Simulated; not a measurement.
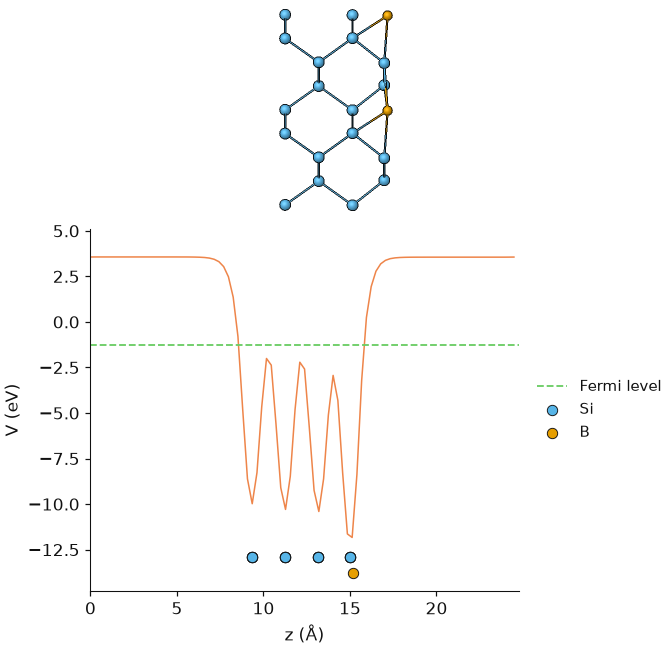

Plane-averaged electrostatic potential energy of an electron across the slab; circles at the bottom mark the heights of the atoms (positions after relaxation). The structure is drawn too.

Calculation on a (110) slab cut from Si (Fd-3m), of composition Si$_{16}$B (not the bulk's), ended by Si planes, 17 atoms in the cell.

Level of theory: DFT PBE+D3(BJ), scalar-relativistic, plane waves, PAW, spin-polarised, 4×6×1 k mesh, 420 eV cutoff, Gaussian smearing of 0.05 eV.

> What is the work function?

The work function is 4.83 eV on the top face and 4.84 eV on the bottom face. The two vacuum levels nearly agree, so the slab has next to no dipole along its normal.

> How thick are slab and vacuum?

The outermost atoms are 5.8 Å apart, which leaves 18.9 Å of vacuum in a cell 24.8 Å high.

The PBE+D3(BJ) relaxation behind this (17 atoms in its input) took 14 min of wall time on 4 threads of Intel Xeon at 2.5 GHz (Skylake/Cascade Lake), with a peak memory of 2.2 GiB. The host was shared, and the program was a development build.
